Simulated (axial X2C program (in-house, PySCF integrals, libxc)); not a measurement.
# All-electron X2C curves of ON⁺

What are the state, bond length, wavenumber and bond energy of ON⁺, and what does spin–orbit coupling change?

The runs use an in-house X2C program for linear molecules on PySCF integrals; all-electron X2C, O dyall-av3z, N dyall-av3z.

All values are calculated.

**The experiment to reproduce.**

From Huber and Herzberg, Constants of Diatomic Molecules, 1979, for the gas: bond length Re 1.06322 Å; harmonic wavenumber ωe 2376.42 cm⁻¹.

The runs below are set against these values where they give the same quantity.

**1. The job**

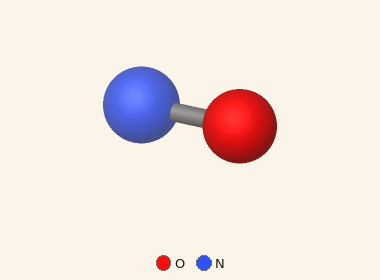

The two atoms at 1.170 Å (oxygen red, nitrogen blue).

task.json

```json
{"zs": [8, 7], "q": 1, "bas": ["dyall-av3z", "dyall-av3z"], "levels": ["PBE0", "HF", "B3LYP"], "cc": true, "r0": 1.17, "thr": -2.0, "nmax": 90, "npts": 10, "nst": 2, "ntry": 6}
```

Keys: zs atomic numbers; q charge; bas basis sets; levels methods (HF also brings MP2); cc coupled cluster on or off; r0 starting distance in Å; thr threshold in hartree for freezing inner shells (an s shell follows its p shell); nmax most natural virtual spinors; npts points asked for on the curve; nst determinants followed; ntry starts of the search.

The run is started by

```bash
> python so2c.py task.json out
```

Spin-free means the one-electron spin-free X2C Hamiltonian; two-component (2c) means X2C with spin–orbit coupling and atomic mean-field two-electron Coulomb and Gaunt terms. Basis: O dyall-av3z contracted to [7s6p3d2f], N dyall-av3z contracted to [7s7p3d2f]; Gaussian nuclei, density fitting. Masses: O 15.995 u, N 14.003 u.

Notation: σ, π±, δ± give the projection m of an orbital's angular momentum (0, ±1, ±2), α and β its spin, Λ and M_S the sums; ω is the projection of a spinor's total angular momentum and Ω the sum. Logs are in hartree.

The results follow Hamiltonian by Hamiltonian and level by level.

**2. Search for the lowest determinant**

PBE0 moves the distance from 1.170 Å to 1.055 Å and compares determinants there.

Spin-free determinants:

```csv
ΔE (eV),state,open shells
0.00,"M_S = 0, Λ = 0",closed shell
7.68,"M_S = 1, Λ = 1","beyond closed shells: σα, π+α"
8.64,"M_S = 0, Λ = 1","beyond closed shells: σα, π+β"
9.63,"M_S = 1, Λ = 0","beyond closed shells: π+α, π+β, 2 × π-α"
9.63,"M_S = 1, Λ = 2","beyond closed shells: 2 × π+α, π+β, π-α"
```

Two-component determinants:

```csv
ΔE (eV),state,open shells
0.00,Ω = 0,closed shell
7.69,Ω = 2,"excess of +ω over −ω: ω = 1/2, ω = 3/2"
8.63,Ω = 1,excess of +ω over −ω: 2 × ω = 1/2
8.65,Ω = 1,"excess of +ω over −ω: ω = -1/2, ω = 3/2"
9.62,Ω = 1,"excess of +ω over −ω: ω = -1/2, ω = 3/2"
9.64,Ω = 3,excess of +ω over −ω: 2 × ω = 3/2
```

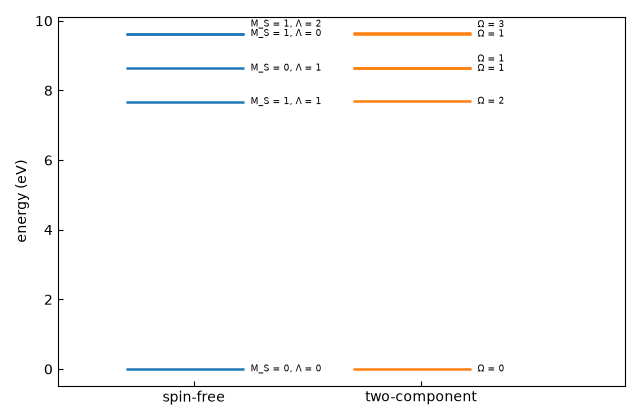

The determinants found, each set from its own lowest.

**3. PBE0, spin-free**

State followed: M_S = 0, Λ = 0 (closed shell). The scan is laid around 1.055 Å, a first estimate of the minimum, and this SCF restarts from the orbitals of the search.

The SCF at the reference distance of 1.055 Å:

```text
spin-free X2C-1e  PBE0
basis functions 111  fitting functions 573  grid points 4337
iter        total energy     max residual
   1       -129.545137140     9.17e-08
   2       -129.545137140     9.07e-08
converged
one-electron -225.71886038  Coulomb 82.97614921  exact exchange -3.59844928  xc functional -11.29300400  nuclear repulsion 28.08902731
```

Along the bond, energies from the lowest point:

| R (Å) | E (eV) | μ (D) | HOMO (eV) | LUMO (eV) | iterations |
| --- | --- | --- | --- | --- | --- |
| 0.918 | 2.3224 | 0.07 | -25.43 | -10.77 | 9 |
| 0.960 | 0.9845 | 0.16 | -25.42 | -11.50 | 9 |
| 0.992 | 0.3966 | 0.23 | -25.40 | -12.01 | 9 |
| 1.023 | 0.0881 | 0.30 | -25.36 | -12.48 | 9 |
| 1.055 | 0.0000 | 0.37 | -25.32 | -12.91 | 2 |
| 1.092 | 0.1150 | 0.46 | -25.26 | -13.38 | 9 |
| 1.129 | 0.4079 | 0.54 | -25.18 | -13.80 | 9 |
| 1.176 | 0.9723 | 0.65 | -25.06 | -14.29 | 10 |
| 1.234 | 1.8476 | 0.78 | -24.88 | -14.80 | 10 |
| 1.319 | 3.3073 | 0.96 | -24.03 | -15.41 | 11 |

Dipoles are positive if N is the positive end and refer to the centre of mass.

Outer orbitals at the reference distance:

| symmetry | occupied | ε (eV) | atomic character |
| --- | --- | --- | --- |
| σα | yes | -30.30 | 44% O p, 23% O s, 15% N s |
| π+α | yes | -27.27 | 55% O p, 34% N p, 4% N d |
| π-α | yes | -27.27 | 55% O p, 34% N p, 4% N d |
| σα | yes | -25.32 | 40% N p, 27% N s, 20% O p |
| π-α | no | -12.91 | 45% N p, 27% O p, 12% O d |
| π+α | no | -12.91 | 45% N p, 27% O p, 12% O d |
| σα | no | -4.79 | 57% N s, 28% O s, 6% N d |
| π+α | no | -3.42 | 57% N p, 42% O p |

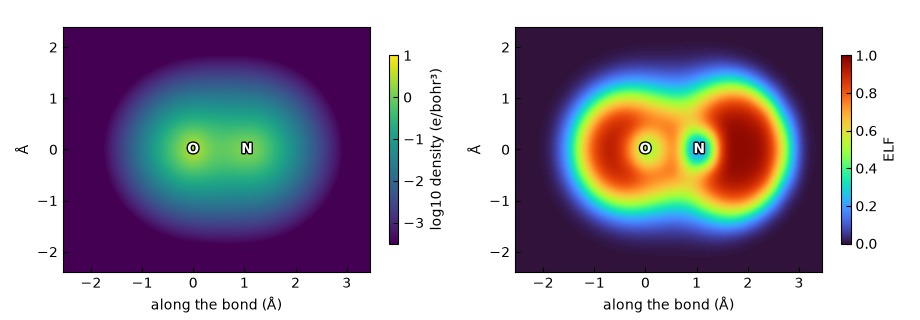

PBE0 fields in a plane through the axis, from a grid of 0.3 Å; O lies at z = 0 and N at z = 1.055 Å; the ELF is damped to zero where the density is low.

Re = 1.054 Å, ωe = 2524 cm⁻¹, ωexe = 13.6 cm⁻¹, Be = 2.033 cm⁻¹, De = 10.92 eV, μ = 0.37 D.

**4. HF, spin-free**

The SCF at the reference distance of 1.055 Å:

```text
spin-free X2C-1e  HF
basis functions 111  fitting functions 573  grid points 4337
iter        total energy     max residual
   1       -129.047480989     4.17e-02
   2       -129.058520444     1.19e-02
   3       -129.058904711     7.74e-03
   4       -129.059164116     2.98e-03
   5       -129.059191443     6.59e-04
   6       -129.059193131     1.52e-04
   7       -129.059193199     4.78e-05
   8       -129.059193207     1.56e-06
   9       -129.059193207     8.91e-08
converged
one-electron -225.45564372  Coulomb 82.70860407  exact exchange -14.40118086  xc functional 0.00000000  nuclear repulsion 28.08902731
```

Re = 1.026 Å, ωe = 2840 cm⁻¹, ωexe = 12.1 cm⁻¹, Be = 2.145 cm⁻¹, De = 5.41 eV, μ = 0.53 D.

**5. B3LYP, spin-free**

Output at 1.055 Å:

```text
spin-free X2C-1e  B3LYP
basis functions 111  fitting functions 573  grid points 4337
iter        total energy     max residual
   1       -129.680801043     1.35e-02
   2       -129.681696164     2.15e-03
   3       -129.681658014     3.83e-03
   4       -129.681713097     1.98e-03
   5       -129.681729683     5.42e-05
   6       -129.681729702     6.14e-06
   7       -129.681729702     9.10e-07
converged
one-electron -225.75443171  Coulomb 83.01337565  exact exchange -2.87809122  xc functional -12.15160974  nuclear repulsion 28.08902731
```

Re = 1.057 Å, ωe = 2478 cm⁻¹, ωexe = 14.2 cm⁻¹, Be = 2.023 cm⁻¹, De = 11.16 eV, μ = 0.38 D.

**6. MP2 and beyond, spin-free**

Correlated methods: 10 electrons correlated (frozen shells, counted by type: O 1 s; N 1 s), 198 virtual spinors in MP2, 88 natural virtuals in coupled cluster.

Output of the correlated part at 1.055 Å:

```text
correlated 10  virtual 198  natural virtual 88  E(MP2) -0.413829844  MP2 remainder -0.010079749
iter   CCSD correlation   residual
   1     -0.379261890   1.51e-01
   2     -0.395035821   5.97e-02
   3     -0.398335839   1.96e-02
   4     -0.398490816   5.75e-03
   5     -0.398550259   1.96e-03
   6     -0.398530097   3.27e-04
   7     -0.398535738   6.15e-05
   8     -0.398535867   1.35e-05
   9     -0.398535643   3.11e-06
  10     -0.398535696   7.59e-07
  11     -0.398535662   2.03e-07
  12     -0.398535663   5.44e-08
(T) -0.019157643  T1 0.0226  D1 0.0334  max T2 0.092
```

T1 in the output is the amplitude norm over the root of the electron number; divide by √2 for the Lee–Taylor value.

MP2: Re = 1.082 Å, ωe = 2158 cm⁻¹, Be = 1.93 cm⁻¹, De = 11.14 eV.

CCSD: Re = 1.060 Å, ωe = 2465 cm⁻¹, ωexe = 14.2 cm⁻¹, Be = 2.01 cm⁻¹, De = 10.12 eV. T1 at Re = 0.016 (Lee–Taylor, the printed value over √2).

CCSD(T): Re = 1.068 Å, ωe = 2357 cm⁻¹, ωexe = 16 cm⁻¹, Be = 1.978 cm⁻¹, De = 10.55 eV. T1 at Re = 0.017 (Lee–Taylor, the printed value over √2).

**7. The spin-free curves together**

Energy (eV) of the followed determinant, spin-free, from each level's lowest point:

| R (Å) | PBE0 | HF | MP2 | CCSD | CCSD(T) | B3LYP |
| --- | --- | --- | --- | --- | --- | --- |
| 0.918 | 2.322 | 1.702 | 2.818 | n/a | n/a | 2.358 |
| 0.960 | 0.984 | 0.567 | 1.359 | 1.084 | 1.195 | 1.015 |
| 0.992 | 0.397 | 0.141 | 0.671 | 0.462 | 0.540 | 0.420 |
| 1.023 | 0.088 | 0.000 | 0.252 | 0.121 | 0.161 | 0.101 |
| 1.055 | 0.000 | 0.086 | 0.042 | 0.000 | 0.000 | 0.000 |
| 1.092 | 0.115 | 0.410 | 0.000 | 0.077 | 0.025 | 0.096 |
| 1.129 | 0.408 | 0.919 | 0.117 | 0.330 | 0.223 | 0.366 |
| 1.176 | 0.972 | 1.768 | 0.427 | 0.843 | 0.656 | 0.897 |
| 1.234 | 1.848 | 2.997 | 0.946 | n/a | n/a | 1.726 |
| 1.319 | 3.307 | 4.974 | 1.808 | n/a | n/a | 3.108 |

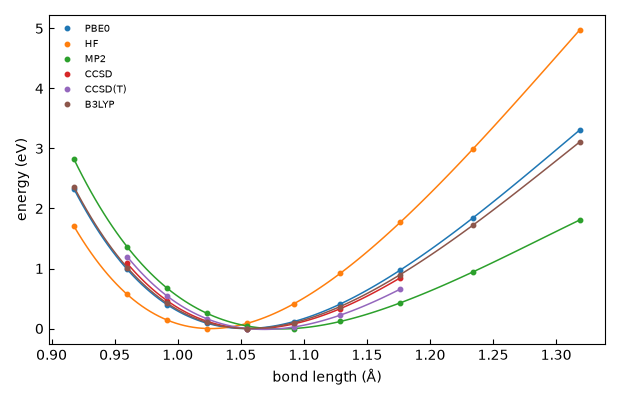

Curves of the followed state, spin-free, each from its own lowest point.

**8. PBE0, 2c**

State followed: Ω = 0 (closed shell). The scan is laid around 1.055 Å, a first estimate of the minimum, and this SCF restarts from the orbitals of the search.

Output at 1.055 Å:

```text
two-component X2C + atomic mean field  PBE0
basis functions 111  fitting functions 573  grid points 4337
iter        total energy     max residual
   1       -129.538286373     1.22e-05
   2       -129.538286374     1.47e-05
converged
one-electron -225.70083706  Coulomb 82.97083418  exact exchange -3.59819830  xc functional -11.29218078  nuclear repulsion 28.08902731  atomic mean-field constant -0.00693173
```

Along the bond, energies from the lowest point:

| R (Å) | E (eV) | μ (D) | HOMO (eV) | LUMO (eV) | iterations |
| --- | --- | --- | --- | --- | --- |
| 0.918 | 2.3226 | 0.07 | -25.43 | -10.78 | 9 |
| 0.960 | 0.9845 | 0.16 | -25.42 | -11.51 | 9 |
| 0.992 | 0.3966 | 0.23 | -25.40 | -12.01 | 9 |
| 1.023 | 0.0881 | 0.30 | -25.36 | -12.48 | 9 |
| 1.055 | 0.0000 | 0.37 | -25.32 | -12.92 | 2 |
| 1.092 | 0.1150 | 0.46 | -25.25 | -13.38 | 9 |
| 1.129 | 0.4080 | 0.54 | -25.17 | -13.80 | 9 |
| 1.176 | 0.9725 | 0.65 | -25.05 | -14.29 | 10 |
| 1.234 | 1.8479 | 0.78 | -24.88 | -14.80 | 10 |
| 1.319 | 3.3077 | 0.96 | -24.02 | -15.41 | 11 |

Dipoles are positive if N is the positive end and refer to the centre of mass.

Outer spinors at the reference distance:

| ω | occupied | ε (eV) | atomic character | λ mixture |
| --- | --- | --- | --- | --- |
| 1/2 | yes | -30.30 | 44% O p, 23% O s, 15% N s | 100% σ |
| 1/2 | yes | -27.28 | 55% O p, 34% N p, 4% N d | 100% π |
| 3/2 | yes | -27.26 | 55% O p, 34% N p, 4% N d | 100% π |
| 1/2 | yes | -25.32 | 40% N p, 27% N s, 20% O p | 100% σ |
| 1/2 | no | -12.92 | 45% N p, 27% O p, 12% O d | 100% π |
| 3/2 | no | -12.90 | 45% N p, 27% O p, 12% O d | 100% π |
| 1/2 | no | -4.78 | 56% N s, 28% O s, 6% N d | 100% σ |
| 1/2 | no | -3.42 | 57% N p, 42% O p | 100% π |

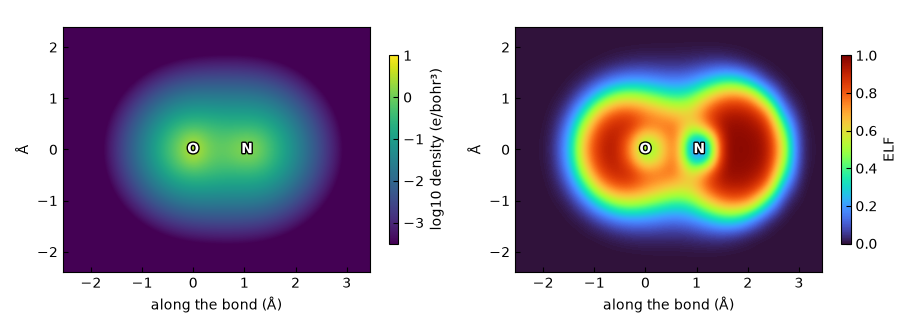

PBE0 fields in a plane through the axis, from a grid of 0.3 Å; O lies at z = 0 and N at z = 1.055 Å; the ELF is damped to zero where the density is low.

Re = 1.054 Å, ωe = 2524 cm⁻¹, ωexe = 13.6 cm⁻¹, Be = 2.033 cm⁻¹, De = 10.93 eV, μ = 0.37 D.

**9. HF, 2c**

The SCF at the reference distance of 1.055 Å:

```text
two-component X2C + atomic mean field  HF
basis functions 111  fitting functions 573  grid points 4337
iter        total energy     max residual
   1       -129.040700477     4.17e-02
   2       -129.051736580     1.19e-02
   3       -129.052120658     7.76e-03
   4       -129.052380471     2.97e-03
   5       -129.052407743     6.58e-04
   6       -129.052409430     1.52e-04
   7       -129.052409499     4.77e-05
   8       -129.052409507     3.95e-06
   9       -129.052409507     2.63e-06
converged
one-electron -225.43771191  Coulomb 82.70338642  exact exchange -14.40017960  xc functional 0.00000000  nuclear repulsion 28.08902731  atomic mean-field constant -0.00693173
```

Re = 1.026 Å, ωe = 2840 cm⁻¹, ωexe = 12.1 cm⁻¹, Be = 2.145 cm⁻¹, De = 5.42 eV, μ = 0.53 D.

**10. B3LYP, 2c**

Output at 1.055 Å:

```text
two-component X2C + atomic mean field  B3LYP
basis functions 111  fitting functions 573  grid points 4337
iter        total energy     max residual
   1       -129.673925198     1.35e-02
   2       -129.674819672     2.16e-03
   3       -129.674779100     3.91e-03
   4       -129.674837294     1.97e-03
   5       -129.674853627     5.43e-05
   6       -129.674853646     6.15e-06
   7       -129.674853647     9.11e-07
converged
one-electron -225.73637193  Coulomb 83.00801868  exact exchange -2.87789007  xc functional -12.15070591  nuclear repulsion 28.08902731  atomic mean-field constant -0.00693173
```

Re = 1.057 Å, ωe = 2478 cm⁻¹, ωexe = 14.2 cm⁻¹, Be = 2.023 cm⁻¹, De = 11.16 eV, μ = 0.38 D.

**11. MP2 and beyond, 2c**

Correlated methods: 10 electrons correlated (frozen shells, counted by type: O 1 s; N 1 s), 198 virtual spinors in MP2, 90 natural virtuals in coupled cluster.

Output of the correlated part at 1.055 Å:

```text
correlated 10  virtual 198  natural virtual 90  E(MP2) -0.413731553  MP2 remainder -0.009019061
iter   CCSD correlation   residual
   1     -0.380097081   1.51e-01
   2     -0.395906788   5.98e-02
   3     -0.399205198   1.95e-02
   4     -0.399361649   5.77e-03
   5     -0.399421207   1.96e-03
   6     -0.399400542   3.29e-04
   7     -0.399406243   6.23e-05
   8     -0.399406398   1.39e-05
   9     -0.399406165   3.46e-06
  10     -0.399406224   1.08e-06
  11     -0.399406179   4.80e-07
  12     -0.399406188   2.34e-07
(T) -0.019245678  T1 0.0227  D1 0.0336  max T2 0.092
```

MP2: Re = 1.082 Å, ωe = 2160 cm⁻¹, Be = 1.93 cm⁻¹, De = 11.14 eV.

CCSD: Re = 1.060 Å, ωe = 2465 cm⁻¹, ωexe = 14.2 cm⁻¹, Be = 2.01 cm⁻¹, De = 10.12 eV. T1 at Re = 0.016 (Lee–Taylor, the printed value over √2).

CCSD(T): Re = 1.068 Å, ωe = 2358 cm⁻¹, ωexe = 16 cm⁻¹, Be = 1.978 cm⁻¹, De = 10.55 eV. T1 at Re = 0.017 (Lee–Taylor, the printed value over √2).

**12. The 2c curves together**

Energy (eV) of the followed determinant, 2c, from each level's lowest point:

| R (Å) | PBE0 | HF | MP2 | CCSD | CCSD(T) | B3LYP |
| --- | --- | --- | --- | --- | --- | --- |
| 0.918 | 2.323 | 1.703 | 2.819 | n/a | n/a | 2.358 |
| 0.960 | 0.985 | 0.568 | 1.359 | 1.084 | 1.196 | 1.015 |
| 0.992 | 0.397 | 0.141 | 0.671 | 0.462 | 0.540 | 0.420 |
| 1.023 | 0.088 | 0.000 | 0.252 | 0.121 | 0.161 | 0.101 |
| 1.055 | 0.000 | 0.086 | 0.042 | 0.000 | 0.000 | 0.000 |
| 1.092 | 0.115 | 0.410 | 0.000 | 0.077 | 0.025 | 0.096 |
| 1.129 | 0.408 | 0.919 | 0.117 | 0.331 | 0.223 | 0.367 |
| 1.176 | 0.972 | 1.767 | 0.427 | 0.844 | 0.656 | 0.898 |
| 1.234 | 1.848 | 2.997 | 0.946 | n/a | n/a | 1.726 |
| 1.319 | 3.308 | 4.974 | 1.818 | n/a | n/a | 3.108 |

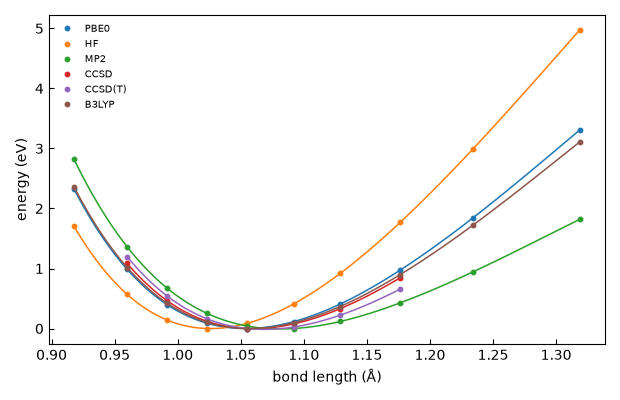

Curves of the followed state, 2c, each from its own lowest point.

Time for the job: 42 s (1 thread of Arm Neoverse V2, shared host).

**13. What came out**

Lowest determinant that the search found at its distance, spin-free: M_S = 0, Λ = 0 (closed shell).

Lowest determinant that the search found at its distance, 2c: Ω = 0 (closed shell).

```tsv
Hamiltonian	level	Re (Å)	ωe (cm⁻¹)	De (eV)	μ (D)
spin-free	PBE0	1.054	2524	10.92	0.37
spin-free	HF	1.026	2840	5.41	0.53
spin-free	MP2	1.082	2158	11.14	n/a
spin-free	CCSD	1.060	2465	10.12	n/a
spin-free	CCSD(T)	1.068	2357	10.55	n/a
spin-free	B3LYP	1.057	2478	11.16	0.38
2c	PBE0	1.054	2524	10.93	0.37
2c	HF	1.026	2840	5.42	0.53
2c	MP2	1.082	2160	11.14	n/a
2c	CCSD	1.060	2465	10.12	n/a
2c	CCSD(T)	1.068	2358	10.55	n/a
2c	B3LYP	1.057	2478	11.16	0.38
```

Dipoles are positive if N is the positive end and refer to the centre of mass.

Measured (Huber and Herzberg, Constants of Diatomic Molecules, 1979): Re = 1.06322 Å, ωe = 2376.42 cm⁻¹.

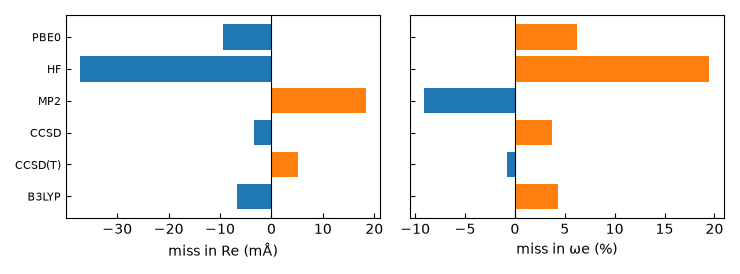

Differences in bond length and wavenumber from the measured constants (2c results).

Time per point (s) on 1 thread of Arm Neoverse V2, shared host (2c runs; CCSD comes with the CCSD(T) run); the times are rough: PBE0 0.098, HF 0.047, MP2 0.13, CCSD(T) 2.1, B3LYP 0.11.

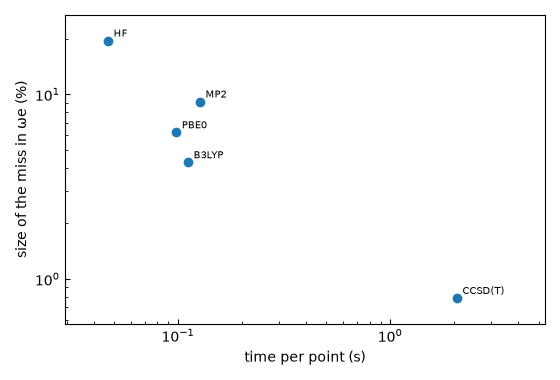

Miss in the wavenumber against time per point.

Judged by the measured constants: best bond length CCSD (-3 mÅ), worst HF (-37 mÅ); best wavenumber CCSD(T) (-0.8 %), worst HF (+19.5 %). Hartree–Fock falls on the short and stiff side, its usual fault. At CCSD(T), going from spin-free to two-component changes Re by 0 mÅ, ωe by 0.0 %; the spin-free picture holds up (part of it comes from the scalar share of the two-electron terms). De moves by 0.00 eV; both De rest on single-determinant atoms, which can miss part of an open shell's spin–orbit lowering.

De refers to O+ + N, each in the lowest determinant found, which need not be this curve's own limit. Each curve is one determinant whose occupation by symmetry is held fixed; it was picked as the lowest of a PBE0 search that is not exhaustive. Closed shells are restricted here (equal orbitals for both partners), which fails at long range if the bond breaks into open shells. Dissociation energies refer to the lowest single-determinant-based atoms at the same level and basis. CCSD and (T) use frozen natural virtuals with an MP2 correction for the truncation.
